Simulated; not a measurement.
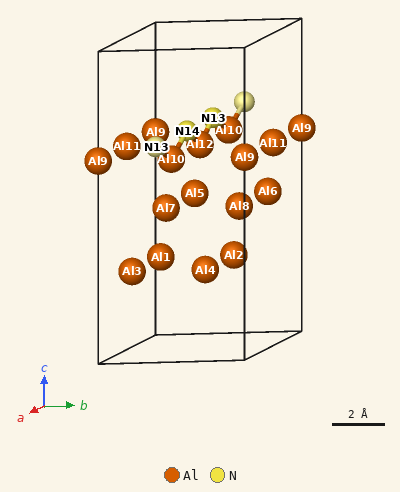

The input geometry (ball-and-stick view of the cell of the calculation, with the vacuum cut short, seen slightly off an axis; neighbours outside the cell are drawn fainter; atoms are numbered from 1 in the order of the input).

## Run report: Al₆N, single-point calculation

The run: single-point calculation of Al₆N (slab, 14 atoms in the cell). Method and program: DFT PBE, scalar-relativistic, plane waves, PAW, no spin polarisation.

The structure derives from an entry of the Crystallography Open Database. Figures and captions count atoms from 1; the log counts them from 0 in places.

**Input file**
```yaml
crystal:
  lattice:
    - [5.7143028096, 0.0, 0.0]
    - [-2.8571514048, 4.948731398, 0.0]
    - [0.0, 0.0, 22.601642461]
  atoms:
    - { symbol: Al, position: [0.3333333333, 0.1666666667, 0.1769782885] }
    - { symbol: Al, position: [0.3333333333, 0.6666666667, 0.1769782885] }
    - { symbol: Al, position: [0.8333333333, 0.1666666667, 0.1769782885] }
    - { symbol: Al, position: [0.8333333333, 0.6666666667, 0.1769782885] }
    - { symbol: Al, position: [0.1666666667, 0.3333333333, 0.2787817905] }
    - { symbol: Al, position: [0.1666666667, 0.8333333333, 0.2787817905] }
    - { symbol: Al, position: [0.6666666667, 0.3333333333, 0.2787817905] }
    - { symbol: Al, position: [0.6666666667, 0.8333333333, 0.2787817905] }
    - { symbol: Al, position: [0.0, 0.0, 0.3805759903] }
    - { symbol: Al, position: [0.0, 0.5, 0.3805759903] }
    - { symbol: Al, position: [0.5, 0.0, 0.3805759903] }
    - { symbol: Al, position: [0.5, 0.5, 0.3805759903] }
    - { symbol: "N", position: [0.2738131767, 0.5, 0.415971648] }
    - { symbol: "N", position: [0.7261868233, 0.5, 0.415971648] }
basis:
  ecutwfc: 420
kpoints:
  mp_grid: { grid: [6, 6, 1] }
hamiltonian:
  xc: pbe
scf:
  occupations: { method: gaussian, width: 0.1 }
output:
  forces: true
  eigenvalues: true
efield:
  axis: 3
  dipole_correction: true
  ramp_width: 0.04
```

Launch command:
```bash
dft run input.yaml --threads 4 --pin off --max-ram 12288MiB --backend cpu --events-out ev --progress --plain --runs-dir out
```

**The program's output**
```
Engine: dft, x86_64-unknown-linux-gnu
Pseudopotentials: kind: paw
Pseudopotential: Al, paw, valence charge 3, recommended cutoff 420 eV (normal), Al.paw
Pseudopotential: N, paw, valence charge 5, recommended cutoff 420 eV (normal), N.paw
Functional definition: PBE
  parameter kappa = 0.804
  parameter beta = 0.06672455060314922
  exchange = pbe_x(kappa = kappa, mu = beta*pi^2/3)
  correlation = pbe_c(beta = beta)
Crystal: 14 atoms, lattice volume = 639.142 Å³
Basis set: ecut = 420 eV, 12591 PW (Γ), exchange–correlation on 80×80×320 points (8 copies of the dense FFT grid, shifted against one another)
Bands: 37, of which v1, the nominal top of the filled ones, is band 23 counted from 1 (22 counted from 0)
Symmetry: 2 space group operations
Space group: Cm (ITA 8), of the structure as read, at distance tolerance 8.6e-5 Å
k-points: 13 of 36 (time reversal used)
Non-local potential: Al, projectors of the file, l = 0: 2, l = 1: 2, l = 2: 1
Non-local potential: N, projectors of the file, l = 0: 2, l = 1: 2, l = 2: 1
PAW form: soft (Blöchl's): semilocal exchange-correlation on the pseudo side does not see the compensation charge
PAW one-centre angular grid: Al, 110 points (default); XC on 64 Gauss nodes
PAW one-centre angular grid: N, 110 points (default); XC on 64 Gauss nodes
Initial density: superposition of atomic densities (neutral atoms: chi_scale 0, normalization atom), corrected by the library's trained network
Initial wavefunctions: pseudopotential atomic-orbital guess
Functional: x = pbe(κ = 0.804, μ = 0.2195149727645171), c = pbe(β = 0.06672455060314922)
SCF iter   1: F=—  HF=-7212.059111 eV  |F-HF|=—  |Δ(HF+E_count)|=         —  Δρ=2.88e-3  dr2=1.93e-1  ethr=1.77e-3  p=-0.249 e·Å  D=-7.06e-2 V/Å  ΔV_dip=1.60 eV  dr2_dipole=3.16e-2  V_vac-E_F(+/−)=5.62/4.02 eV  ⟨swp⟩=13.1  Hψ=3443  notcnv=0  defer=2
efield: sawtooth ramp at fractional position 0.7765 (placed from the atoms, in the widest stretch of the axis that holds none; the zero of the levels goes with the place), width 0.0400; the density the first Hamiltonian is built on has a dipole p = -0.249 e·Å; the dipole correction subtracts the counter field D = -7.06e-2 V/Å, which shifts the + side's vacuum level by +1.60 eV against the − side's; the planar-averaged density in the ramp window peaks in size at 4.9e-6 e/Å³
preconditioner: auto → LDOS  [metal: Δε(μ)=0.055 eV  Ē_g=7.205 eV  σ=0.100 eV  W_gap=0.28  n_scr=66 (ndim 8)  ℏωp=10.0 eV  f_vac=0.572  D(μ)=5.74/eV (n_scr^D=14)  β→1.0]
SCF iter   2: F=—  HF=-7212.040176 eV  |F-HF|=—  |Δ(HF+E_count)|=   1.89e-2  Δρ=1.17e-3  dr2=9.69e-3  ethr=4.20e-4  p=-0.241 e·Å  D=-6.82e-2 V/Å  ΔV_dip=1.54 eV  dr2_dipole=8.34e-4  V_vac-E_F(+/−)=5.75/4.21 eV  ⟨swp⟩=2.3  Hψ=782  notcnv=0  defer=27
SCF iter   3: F=—  HF=-7212.042081 eV  |F-HF|=—  |Δ(HF+E_count)|=   1.90e-3  Δρ=3.54e-4  dr2=1.49e-3  ethr=2.11e-5  p=-0.242 e·Å  D=-6.85e-2 V/Å  ΔV_dip=1.55 eV  dr2_dipole=3.23e-5  V_vac-E_F(+/−)=5.74/4.19 eV  ⟨swp⟩=2.2  Hψ=714  notcnv=0  defer=27
SCF iter   4: F=—  HF=-7212.041989 eV  |F-HF|=—  |Δ(HF+E_count)|=   9.15e-5  Δρ=6.38e-5  dr2=5.97e-5  ethr=3.25e-6  p=-0.242 e·Å  D=-6.84e-2 V/Å  ΔV_dip=1.55 eV  dr2_dipole=5.79e-7  V_vac-E_F(+/−)=5.74/4.19 eV  ⟨swp⟩=2.7  Hψ=827  notcnv=0  defer=27
SCF iter   5: F=—  HF=-7212.041911 eV  |F-HF|=—  |Δ(HF+E_count)|=   7.86e-5  Δρ=1.73e-5  dr2=4.55e-6  ethr=1.30e-7  p=-0.241 e·Å  D=-6.83e-2 V/Å  ΔV_dip=1.54 eV  dr2_dipole=2.28e-7  V_vac-E_F(+/−)=5.74/4.19 eV  ⟨swp⟩=2.2  Hψ=708  notcnv=0  defer=27
SCF iter   6: F=—  HF=-7212.041913 eV  |F-HF|=—  |Δ(HF+E_count)|=   1.87e-6  Δρ=5.19e-6  dr2=5.07e-7  ethr=9.89e-9  p=-0.241 e·Å  D=-6.83e-2 V/Å  ΔV_dip=1.54 eV  dr2_dipole=9.52e-8  V_vac-E_F(+/−)=5.74/4.19 eV  ⟨swp⟩=2.2  Hψ=722  notcnv=0  defer=27
SCF iter   7: F=-7212.041913 eV  HF=-7212.041913 eV  |F-HF|=6.65e-8  |Δ(HF+E_count)|=   1.75e-7  Δρ=1.21e-6  dr2=2.67e-8  ethr=2.17e-10  p=-0.241 e·Å  D=-6.83e-2 V/Å  ΔV_dip=1.54 eV  dr2_dipole=1.49e-9  V_vac-E_F(+/−)=5.74/4.19 eV  ⟨swp⟩=20.4  Hψ=3128  notcnv=0
SCF 1 converged in 7 iterations: F = -7212.041913 eV  dr2 = 2.67e-8
  greatest PAW one-centre occupation: 0.833 electrons in one spin orbital (limit 2), on the N atom at site 13 (counted from 0), in its partial waves of l = 0
```

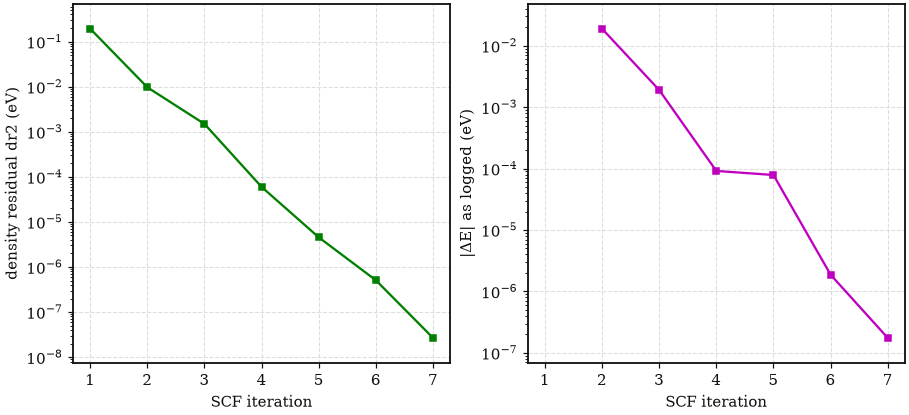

Convergence of the self-consistent field: density residual dr2 and size of the energy change against the SCF iteration. The residual falls at every step.

```
SCF converged after 7 iterations
Free energy (F): -7212.041913 eV
Harris-Foulkes:  -7212.041913 eV  (|F-HF|=6.65e-8)
Internal energy: -7212.012971 eV  (E = F + TS)
E sigma→0 (E₀):  -7212.027442 eV
Entropy (-TS):   -0.028942 eV (-2.067 meV/atom)
Fermi energy:    -0.745835 eV
Dipole field:    D = -0.068329 V/Å  (p = -0.241347 e·Å, saw-weighted, corrected)
Work function:   Φ+ = 5.7366 eV   Φ− = 4.1923 eV
Levels:          The Fermi level and band energies are counted from a zero that moves with the ramp; work functions are not
--- Per-component energies (eV) ---
  E_band       = -254.667509
  E_kinetic    = 539.567647
  E_local      = -12032.551617  (includes V_loc(G=0)·N_el)
  E_nonlocal   = 223.673977
  E_hartree    = 5797.514491
  E_xc         = -594.748795
  E_vxc        = -496.511735  (∫ρ·V_xc dr)
  E_paw        = -5865.337734  (= ΣΔE_a)
  E_vpaw       = -84.747636  (= ΣTr[D̂ρ^β])
  E_aug_tail   = 0.000161  (compensation charges beyond the density's cutoff)
  E_efield     = 0.008246  (sawtooth field / dipole correction)
  E_vefield    = 0.878086  (∫n·V_field dr)
  E_ewald      = 4719.860654
  E_smearing   = -0.028942  (= −TS)
  E_closure    = 0.000000  (closes the sum)
  Σ components = -7212.041913   (vs F -7212.041913, Δ=0.00e0)
--- Forces (eV/Å), atoms counted from 1 ---
  atom   1  Al     0.00000000     0.00510347    -0.23820557
  atom   2  Al    -0.00854442    -0.09802886    -0.25552163
  atom   3  Al     0.00000000     0.00661667    -0.19665518
  atom   4  Al     0.00854442    -0.09802886    -0.25552163
  atom   5  Al    -0.01720822     0.08367156    -0.22735259
  atom   6  Al     0.00000000     0.00836475     0.01461659
  atom   7  Al     0.01720822     0.08367156    -0.22735259
  atom   8  Al     0.00000000     0.02049314    -0.08044816
  atom   9  Al    -0.02658587    -0.07829712     0.55741817
  atom  10  Al     0.00000000     0.08618693     0.35451043
  atom  11  Al     0.02658587    -0.07829712     0.55741817
  atom  12  Al     0.00000000     0.10780381   -10.02764300
  atom  13  N     -9.85088407    -0.02450647     5.01236075
  atom  14  N      9.85088407    -0.02450647     5.01236075
  max |Σ_I F_I| component: 2.47e-4 eV/Å
--- Band table (eV; the first three rows and the last of 13) ---
  k-point 0: bands = ["-15.6995", "-14.4098", "-11.0728", "-8.8930", "-6.6444", "-6.0689", "-5.9852", "-5.7082", "-5.4179", "-5.3071", "-5.2168", "-4.9961", "-4.8145", "-4.4594", "-4.1330", "-3.9069", "-3.4862", "-2.7753", "-2.7118", "-2.5292", "-2.4623", "-2.2054", "-2.0573", "-1.2325", "-0.8873", "0.6667", "0.7047", "0.7387", "0.8833", "1.3564", "1.3577", "2.0170", "3.1197", "3.1274", "4.0563", "4.2096", "4.3025"]
  k-point 1: bands = ["-15.6808", "-14.4180", "-10.9198", "-8.8207", "-7.2937", "-6.8337", "-6.2674", "-6.1353", "-5.8007", "-5.2579", "-4.9125", "-4.4004", "-4.2781", "-4.1112", "-3.8523", "-3.5042", "-3.4837", "-2.7142", "-2.7012", "-2.4504", "-2.3546", "-2.3016", "-0.9510", "-0.8079", "-0.6803", "-0.2038", "0.2427", "0.8197", "0.9765", "1.9322", "2.1827", "2.4850", "2.7234", "3.1117", "3.1841", "3.3794", "3.4712"]
  k-point 2: bands = ["-15.6426", "-14.4342", "-10.4693", "-8.8630", "-8.2738", "-7.1719", "-6.9891", "-6.5458", "-6.0944", "-5.4825", "-4.6974", "-4.4355", "-4.1042", "-3.9206", "-3.0286", "-2.8654", "-2.7451", "-2.6914", "-2.0931", "-1.8329", "-1.7807", "-1.6151", "-0.7502", "-0.5822", "-0.4038", "0.3102", "0.7866", "1.1545", "1.2503", "1.3510", "1.4928", "1.5516", "2.2287", "2.3382", "3.1142", "3.2458", "3.6603"]
  k-point 12: bands = ["-15.3327", "-14.8746", "-9.9382", "-9.0503", "-8.1422", "-7.8479", "-7.2802", "-6.2143", "-5.6594", "-5.0807", "-4.8790", "-4.7233", "-4.5928", "-4.1532", "-3.6543", "-3.4138", "-2.7495", "-2.2456", "-1.9307", "-1.6718", "-1.2140", "-1.1229", "-0.6772", "-0.3992", "-0.0620", "0.6886", "1.0209", "1.1139", "1.2709", "1.7527", "1.7975", "2.0912", "2.6891", "2.7736", "2.9151", "3.3275", "3.8799"]
```

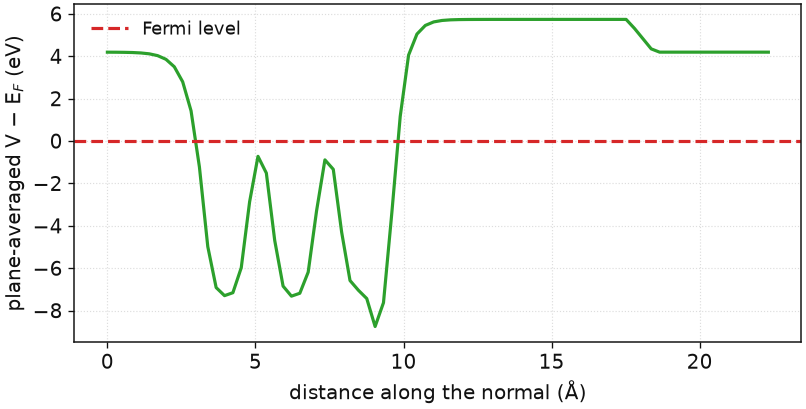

Plane average of the electrostatic potential energy of an electron across the cell, from the Fermi level. The vacuum level lies 5.74 eV above the Fermi level on the upper side and 4.19 eV on the lower.

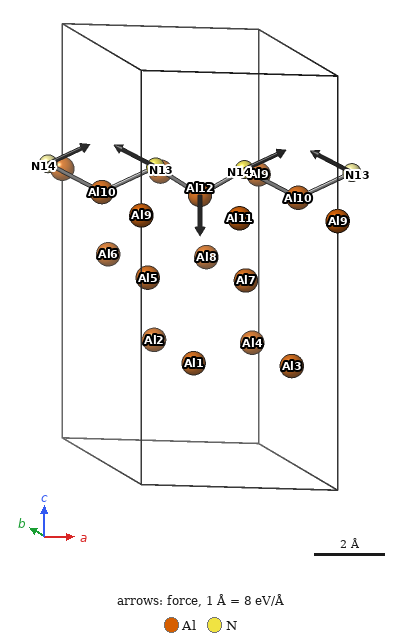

Forces on the atoms as black arrows (ball-and-stick view of the cell of the calculation, with the vacuum cut short, seen slightly off an axis; neighbours outside the cell are drawn fainter; atoms are numbered from 1 in the order of the input); the smallest are left out. The largest act on N13, N14 (11.05 eV/Å); Al12 (10.03 eV/Å). The geometry is not a stationary point of this energy.

**Results in brief**

| quantity | value |
| --- | --- |
| outcome | converged |
| electrons treated | 46 |
| free energy | −7212.0419 eV |
| work function, top face | 5.74 eV |
| work function, bottom face | 4.19 eV |
| Fermi energy | −0.746 eV |
| gap on the k-point mesh | none (metallic) |
| work function (upper face) | 5.74 eV |
| largest force (length of the vector) | 11.053 eV/Å |
| hardware | 4 threads of Intel Xeon (Granite Rapids), 16 GiB of memory available, shared host |
| wall time | 3.3 s (CPU time 12 s) |
| peak memory | 1 GiB |
